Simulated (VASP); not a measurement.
# MnF₂: zone-centre modes as displacements

MnF₂ in the tetragonal space group P4₂/mnm. The arrows show how the atoms move in three of the vibrations at the zone centre; half a period later all arrows turn round. Modes computed with PBEsol+U in VASP (4 × 4 × 6 k-points), at the computed lattice constants.

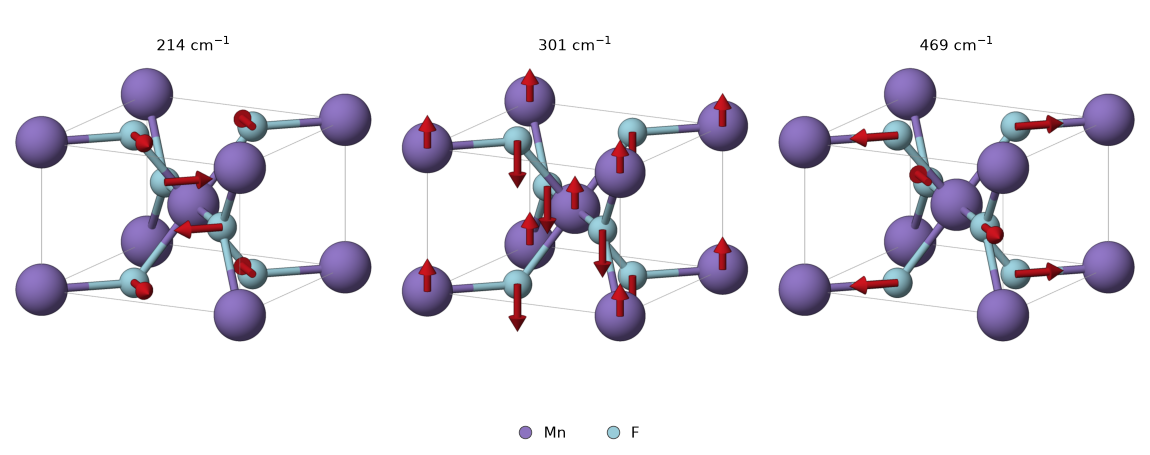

- The mode at 214 cm⁻¹: only F atoms move.
- The mode at 301 cm⁻¹: F has 59 % of the kinetic energy.
- The mode at 469 cm⁻¹: the Mn atoms stay at rest and the F atoms move.

The run is spin-polarised.

Run time: 1.7 min on 8 MPI ranks of Intel Xeon 6975P-C (Granite Rapids), shared host (VASP, finite displacements, PBEsol+U, spin-polarised, MnF2, 6 atoms, k-mesh 4×4×6, cutoff 520 eV).
